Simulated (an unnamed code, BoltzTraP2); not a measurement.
# CuI (Marshite): deformation potentials from strained cells

What does a small strain do to the gap and valleys of CuI (Marshite)? The cell was relaxed beforehand at this level; its volume lies 9.6 % under that of the starting entry.

Main program and level: unnamed code; DFT LDA, scalar-relativistic, plane waves, PAW.

The database entry behind the starting cell differs from later determinations by our own check (about 0.15 % long (mineral sample)), so it need not match the best structure at ambient conditions.

## Step 1: Starting point

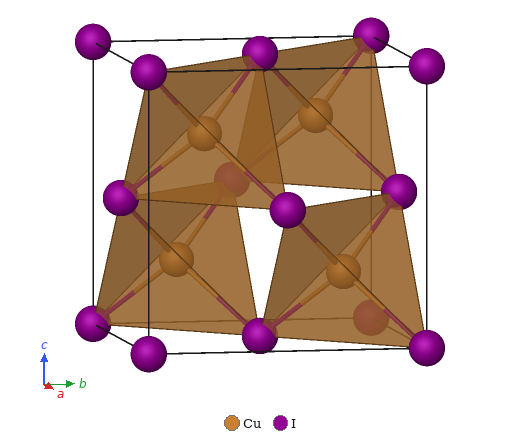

Start, viewed slightly off an axis; copper orange, iodine purple. This picture shows the conventional cell, with its axes. Bonds to atoms that aren't drawn are left out. Some periodic images of atoms are drawn too.

## Step 2: Tight relaxation

The runs that follow take small differences, which need a base closer to rest than an ordinary relaxation gives.

The input, input.yaml:

```yaml
crystal:
  lattice:
    - [0.0, 2.9310411512, 2.9310411512]
    - [2.9310411512, 0.0, 2.9310411512]
    - [2.9310411512, 2.9310411512, 0.0]
  atoms:
    - { symbol: Cu, position: [0.75, 0.75, 0.75] }
    - { symbol: I, position: [0.0, 0.0, 0.0] }
kpoints:
  mp_grid: { grid: [8, 8, 8] }
hamiltonian:
  xc: lda
scf:
  occupations: { method: fixed }
output:
  forces: true
  stress: true
  eigenvalues: true
relax:
  adjacent_minimum: "off"
  f_tol: 0.001
  max_steps: 60
  cell: { stress_tol: 0.01 }
```

Launch:

```sh
$ dft run input.yaml --threads 2 --pin off --max-ram 5120MiB --backend cpu --events-out ev --progress --plain --runs-dir out
```

Numbers of over 12 decimals in the logs are rounded to 6 here.

The program printed:

```text
Engine: dft, x86_64-unknown-linux-gnu
Pseudopotentials: kind: paw
Pseudopotential: Cu, paw, valence charge 19, recommended cutoff 420 eV (normal), Cu.paw
Pseudopotential: I, paw, valence charge 17, recommended cutoff 420 eV (normal), I.paw
Functional definition: SPW92
  exchange = slater_x
  correlation = pw_c
Crystal: 2 atoms, lattice volume = 50.361 Å³
Basis set: ecut = 420 eV, 941 PW (Γ)
[...]
--- Relaxed structure (1 steps of the walk, 1 accepted, 1 SCFs on fresh bases) ---
  F+E_penalty+E_count = -13911.79933701 eV   max|allowed force component| = 5.551e-17 eV/Å   (the final SCF, on the basis selected at the relaxed cell)
  cell:  # Å, volume = 50.3612 Å³
    - [0.0, 2.9310411512, 2.9310411512]
    - [2.9310411512, 0.0, 2.9310411512]
    - [2.9310411512, 2.9310411512, 0.0]
  atoms:
    - { symbol: Cu, position: [0.75, 0.75, 0.75] }
    - { symbol: I, position: [0.0, 0.0, 0.0] }
[key lines of the parts left out:]
SCF converged after 6 iterations
Free energy (F): -13911.799337 eV
Fermi energy:    9.328583 eV
P = ⅓ Tr σ = -0.0036 GPa (-0.036 kbar)
```

The job ended after 1.2 s (2 threads of AMD EPYC 9R45, shared host; peak memory 0.41 GiB; 2.1 s of CPU time).

Little changed from the start: no atom moved by 0.005 Å and no cell edge by 0.1 %.

This step gave:

* free energy: -13911.7993 eV
* pressure: -0.003640 GPa
* energy per atom: -6955.8997 eV
* volume per atom: 25.18 Å³
* VBM k: 0, 0, 0
* CBM k: 0, 0, 0
* gap on the ground-state mesh: 1.220 eV
* direct gap on the ground-state mesh: 1.220 eV

## Step 3: Curvature at the band edges

The curvature is taken from levels at small steps around each extremum, in 13 directions and at two step lengths.

input.yaml, the sections that differ from step 2:

```yaml
scf:
  occupations: { method: gaussian, width: 0.01 }
  n_extra_bands: 8
output:
  eigenvalues: true
  eigenstates:
    kpoints:
      - [0.0, 0.0, 0.0]
      - [0.0, 0.003731918, 0.003731918]
      - [0.003731918, 0.0, 0.003731918]
      - [0.003731918, 0.003731918, 0.0]
      - [0.002638864, 0.002638864, 0.005277728]
      - [-0.002638864, 0.002638864, 0.0]
      - [0.002638864, 0.005277728, 0.002638864]
      - [-0.002638864, 0.0, 0.002638864]
      [... 151 more points cut here ...]
checkpoint:
  read: start.run
  write: ck
  compress: false
  write_wavefunctions: false
  write_every: 100000
# crystal, kpoints, hamiltonian: as in step 2
# relax: removed
```

The program printed:

```text
[...]
Crystal: 2 atoms, lattice volume = 50.361 Å³
Basis set: ecut = 420 eV, 941 PW (Γ)
Bands: 26, of which v1, the nominal top of the filled ones, is band 18 counted from 1 (17 counted from 0)
Symmetry: 24 space group operations
[...]
k-points: 29 of 512 (time reversal used)
[...]
--- Band table (eV; the first three rows and the last of 29) ---
  k-point 0: bands = [... 14 lower, 6.9615, 9.3286, 9.3286, 9.3286, 10.5490, 14.0876, 14.0876, 14.0876, ... 4 higher]
  k-point 1: bands = [... 14 lower, 6.9535, 8.5417, 9.1782, 9.1782, 11.2981, 14.0362, 14.3396, 14.3396, ... 4 higher]
  k-point 2: bands = [... 14 lower, 6.9488, 7.6946, 8.8538, 8.8538, 11.6368, 14.7132, 14.7132, 14.9418, ... 4 higher]
  k-point 28: bands = [... 14 lower, 6.8900, 7.0596, 7.2725, 7.6837, 13.9092, 14.1591, 15.3792, 15.5848, ... 4 higher]
[key lines of the parts left out:]
SCF converged after 3 iterations
Free energy (F): -13911.799337 eV
Fermi energy:    9.938853 eV
```

Elapsed: 2.4 s, on 2 threads; peak memory 0.43 GiB.

Numbers from this step:

```
gap                             : 1.220 eV
least direct gap at the extrema : 1.220 eV
```

Principal masses from central differences at 0.008 and 0.03 1/Å; none where several bands meet, where no mass tensor could be fitted or where the gap at the point is too small for a parabola. Band extrema:

| band | point | k1 | k2 | k3 | valleys in the zone | degeneracy | E - E_VBM (eV) | direct gap there (eV) | m1 (m_e) | m2 (m_e) | m3 (m_e) | DOS mass of one valley (m_e) | conductivity mass (m_e) | non-parabolicity (1/eV) |
| --- | --- | --- | --- | --- | --- | --- | --- | --- | --- | --- | --- | --- | --- | --- |
| conduction | Γ | 0 | 0 | 0 | 1 | 1 | 1.22 | 1.22 | 0.137 | 0.137 | 0.137 | 0.137 | 0.137 | - |
| conduction | L | 0 | 0 | -0.5 | 4 | 1 | 2.115 | 3.01 | 0.204 | 0.204 | 2.75 | 0.485 | 0.294 | - |
| valence | Γ | 0 | 0 | 0 | 1 | 3 | 0 | 1.22 | - | - | - | - | - | - |

The refined gap is 1.220 eV, within a few meV of the value on the ground-state mesh. The valence top is threefold here, which spin–orbit coupling would split.

## Step 4: Strained cell: uniform, +0.5 %

Uniform scaling of the cell gives the volume potentials and the stiffness against it.

The cell differs from the one that the last finished run ended in (a 4.145 → 4.166 Å, b 4.145 → 4.166 Å, c 4.145 → 4.166 Å).

The input, input.yaml:

```yaml
crystal:
  lattice:
    - [0.0, 2.945696357, 2.945696357]
    - [2.945696357, 0.0, 2.945696357]
    - [2.945696357, 2.945696357, 0.0]
  atoms:
    - { symbol: Cu, position: [0.75, 0.75, 0.75] }
    - { symbol: I, position: [0.0, 0.0, 0.0] }
kpoints:
  mp_grid: { grid: [6, 6, 6] }
hamiltonian:
  xc: lda
scf:
  occupations: { method: gaussian, width: 0.01 }
  n_extra_bands: 8
output:
  forces: true
  stress: true
  eigenvalues: true
  eigenstates: { kpoints: [[0.0, 0.0, 0.0], [0.0, 0.0, 0.0]] }
  write_potential: true
  volumetric_format: npy
```

The program printed:

```text
[...]
Crystal: 2 atoms, lattice volume = 51.120 Å³
Basis set: ecut = 420 eV, 965 PW (Γ)
Bands: 26, of which v1, the nominal top of the filled ones, is band 18 counted from 1 (17 counted from 0)
Symmetry: 24 space group operations
[...]
k-points: 16 of 216 (time reversal used)
[...]
k-point 0: bands = [... 14 lower, 6.7950, 9.0892, 9.0892, 9.0892, 10.2635, 13.8654, 13.8654, 13.8654, ... 4 higher]
  k-point 1: bands = [... 14 lower, 6.7838, 8.0135, 8.8476, 8.8476, 11.2335, 13.9382, 14.2564, 14.2564, ... 4 higher]
  k-point 2: bands = [... 14 lower, 6.7955, 7.1517, 8.4242, 8.4242, 11.3037, 14.5246, 14.5246, 15.6737, ... 4 higher]
  k-point 15: bands = [... 14 lower, 6.7439, 6.8899, 7.1233, 7.4553, 12.7942, 13.0689, 16.3022, 16.3617, ... 4 higher]
[key lines of the parts left out:]
SCF converged after 6 iterations
Free energy (F): -13911.793973 eV
Fermi energy:    9.676406 eV
P = ⅓ Tr σ = -0.7928 GPa (-7.928 kbar)
```

Wall time 0.57 s (2 threads); peak memory 0.38 GiB; 0.98 s of CPU time.

From the run's Fermi level; bands 1 to 18 are filled. Levels at the listed points:

| k1 | k2 | k3 | band 16 (eV) | band 17 (eV) | band 18 (eV) | band 19 (eV) | band 20 (eV) | band 21 (eV) |
| --- | --- | --- | --- | --- | --- | --- | --- | --- |
| 0 | 0 | 0 | -0.5872 | -0.5872 | -0.5872 | 0.5871 | 4.189 | 4.189 |
| 0 | 0 | 0 | -0.5872 | -0.5872 | -0.5872 | 0.5871 | 4.189 | 4.189 |

The pressure is -0.79 GPa.

The run ends at a pressure of -0.79 GPa.

## Step 5: Strained cell: uniform, -0.5 %

The opposite sign, so that central differences cancel the even orders.

The cell differs from the one that the last finished run ended in (a 4.166 → 4.124 Å, b 4.166 → 4.124 Å, c 4.166 → 4.124 Å).

input.yaml, the sections that differ from step 4:

```yaml
crystal:
  lattice:
    - [0.0, 2.9163859454, 2.9163859454]
    - [2.9163859454, 0.0, 2.9163859454]
    - [2.9163859454, 2.9163859454, 0.0]
  atoms:
    - { symbol: Cu, position: [0.75, 0.75, 0.75] }
    - { symbol: I, position: [0.0, 0.0, 0.0] }
# kpoints, hamiltonian, scf, output: as in step 4
```

The program printed:

```text
[...]
Crystal: 2 atoms, lattice volume = 49.610 Å³
Basis set: ecut = 420 eV, 941 PW (Γ)
Bands: 26, of which v1, the nominal top of the filled ones, is band 18 counted from 1 (17 counted from 0)
Symmetry: 24 space group operations
[...]
k-points: 16 of 216 (time reversal used)
[...]
k-point 0: bands = [... 14 lower, 7.1333, 9.5771, 9.5771, 9.5771, 10.8428, 14.3154, 14.3154, 14.3154, ... 4 higher]
  k-point 1: bands = [... 14 lower, 7.1212, 8.4392, 9.3181, 9.3181, 11.8017, 14.4440, 14.7228, 14.7228, ... 4 higher]
  k-point 2: bands = [... 14 lower, 7.1333, 7.5127, 8.8679, 8.8679, 11.8238, 14.9939, 14.9939, 16.2617, ... 4 higher]
  k-point 15: bands = [... 14 lower, 7.0806, 7.2334, 7.4817, 7.8294, 13.2544, 13.5881, 16.8526, 16.9223, ... 4 higher]
[key lines of the parts left out:]
SCF converged after 6 iterations
Free energy (F): -13911.793702 eV
Fermi energy:    10.209951 eV
P = ⅓ Tr σ = 0.9128 GPa (9.128 kbar)
```

Elapsed: 0.55 s, on 2 threads; peak memory 0.38 GiB; 0.94 s of CPU time.

From the run's Fermi level; bands 1 to 18 are filled. Levels at the listed points:

| k1 | k2 | k3 | band 16 (eV) | band 17 (eV) | band 18 (eV) | band 19 (eV) | band 20 (eV) | band 21 (eV) |
| --- | --- | --- | --- | --- | --- | --- | --- | --- |
| 0 | 0 | 0 | -0.6329 | -0.6329 | -0.6329 | 0.6328 | 4.105 | 4.105 |
| 0 | 0 | 0 | -0.6329 | -0.6329 | -0.6329 | 0.6328 | 4.105 | 4.105 |

The pressure is 0.91 GPa.

The run ends at a pressure of 0.91 GPa.

## Step 6: Strained cell: along z, +0.5 %

A stretch along z lowers the symmetry: it can split degenerate edges and shift valleys on the z axis against those on x and y.

The cell differs from the one that the last finished run ended in (a 4.124 → 4.155 Å, b 4.124 → 4.155 Å, c 4.124 → 4.145 Å).

input.yaml, the sections that differ from step 5:

```yaml
crystal:
  lattice:
    - [0.0, 2.9310411512, 2.945696357]
    - [2.9310411512, 0.0, 2.945696357]
    - [2.9310411512, 2.9310411512, 0.0]
  atoms:
    - { symbol: Cu, position: [0.75, 0.75, 0.75] }
    - { symbol: I, position: [0.0, 0.0, 0.0] }
# kpoints, hamiltonian, scf, output: as in step 5
```

The program printed:

```text
[...]
Crystal: 2 atoms, lattice volume = 50.613 Å³
Basis set: ecut = 420 eV, 965 PW (Γ)
Bands: 26, of which v1, the nominal top of the filled ones, is band 18 counted from 1 (17 counted from 0)
Symmetry: 8 space group operations
[...]
k-points: 30 of 216 (time reversal used)
[...]
k-point 0: bands = [... 14 lower, 6.9094, 9.2426, 9.2530, 9.2530, 10.4537, 14.0082, 14.0164, 14.0164, ... 4 higher]
  k-point 1: bands = [... 14 lower, 6.8973, 8.1535, 8.9980, 9.0066, 11.4206, 14.1037, 14.4048, 14.4158, ... 4 higher]
  k-point 2: bands = [... 14 lower, 6.9077, 7.2707, 8.5647, 8.5757, 11.4748, 14.6623, 14.6959, 15.8681, ... 4 higher]
  k-point 29: bands = [... 14 lower, 6.9789, 7.0067, 7.3476, 7.3476, 11.6800, 12.0448, 18.9167, 19.4426, ... 4 higher]
[key lines of the parts left out:]
SCF converged after 6 iterations
Free energy (F): -13911.795578 eV
Fermi energy:    9.853408 eV
P = ⅓ Tr σ = -0.2544 GPa (-2.544 kbar)
```

The job ended after 0.87 s (2 threads; peak memory 0.41 GiB).

From the run's Fermi level; bands 1 to 18 are filled. Levels at the listed points:

| k1 | k2 | k3 | band 16 (eV) | band 17 (eV) | band 18 (eV) | band 19 (eV) | band 20 (eV) | band 21 (eV) |
| --- | --- | --- | --- | --- | --- | --- | --- | --- |
| 0 | 0 | 0 | -0.6108 | -0.6004 | -0.6004 | 0.6003 | 4.155 | 4.163 |
| 0 | 0 | 0 | -0.6108 | -0.6004 | -0.6004 | 0.6003 | 4.155 | 4.163 |

At this level the gap is 1.20 eV on the k-mesh of the self-consistent run, which can miss the band edges.

## Step 7: Strained cell: along z, -0.5 %

The opposite sign, so that central differences cancel the even orders.

The cell differs from the one that the last finished run ended in (a 4.155 → 4.135 Å, b 4.155 → 4.135 Å, γ 59.8 → 60.2°).

Changes to input.yaml since step 6:

```diff
@@ -2,4 +2,4 @@
   lattice:
-    - [0.0, 2.9310411512, 2.945696357]
-    - [2.9310411512, 0.0, 2.945696357]
+    - [0.0, 2.9310411512, 2.9163859454]
+    - [2.9310411512, 0.0, 2.9163859454]
     - [2.9310411512, 2.9310411512, 0.0]
```

The program printed:

```text
[...]
Crystal: 2 atoms, lattice volume = 50.109 Å³
Basis set: ecut = 420 eV, 941 PW (Γ)
Bands: 26, of which v1, the nominal top of the filled ones, is band 18 counted from 1 (17 counted from 0)
Symmetry: 8 space group operations
[...]
k-points: 30 of 216 (time reversal used)
[...]
k-point 0: bands = [... 14 lower, 7.0222, 9.4087, 9.4087, 9.4191, 10.6468, 14.1609, 14.1609, 14.1693, ... 4 higher]
  k-point 1: bands = [... 14 lower, 7.0098, 8.2954, 9.1548, 9.1635, 11.6100, 14.2722, 14.5596, 14.5720, ... 4 higher]
  k-point 2: bands = [... 14 lower, 7.0203, 7.3911, 8.7124, 8.7237, 11.6481, 14.8186, 14.8525, 16.0641, ... 4 higher]
  k-point 29: bands = [... 14 lower, 7.1034, 7.1197, 7.4653, 7.4653, 11.7887, 12.1451, 19.2126, 19.6551, ... 4 higher]
[key lines of the parts left out:]
SCF converged after 6 iterations
Free energy (F): -13911.795509 eV
Fermi energy:    10.032941 eV
P = ⅓ Tr σ = 0.3137 GPa (3.137 kbar)
```

Elapsed: 0.86 s, on 2 threads; peak memory 0.42 GiB.

From the run's Fermi level; bands 1 to 18 are filled. Levels at the listed points:

| k1 | k2 | k3 | band 16 (eV) | band 17 (eV) | band 18 (eV) | band 19 (eV) | band 20 (eV) | band 21 (eV) |
| --- | --- | --- | --- | --- | --- | --- | --- | --- |
| 0 | 0 | 0 | -0.6242 | -0.6242 | -0.6139 | 0.6139 | 4.128 | 4.128 |
| 0 | 0 | 0 | -0.6242 | -0.6242 | -0.6139 | 0.6139 | 4.128 | 4.128 |

The run ends at a pressure of 0.31 GPa.

(Part 1 of 2 ends here.)

[Launcher and loader lines and one remark on files are left out of these logs.]

[Logs are printed without paths, hosts, clocks, repeated set-up lines and the standing remarks that a program may print on its own settings, such as how far it seeks lower states.]

[Hosts, paths, dates, database ids (printed as entryN), source tags and the programs' standing remarks are cut or masked in the printed files.]
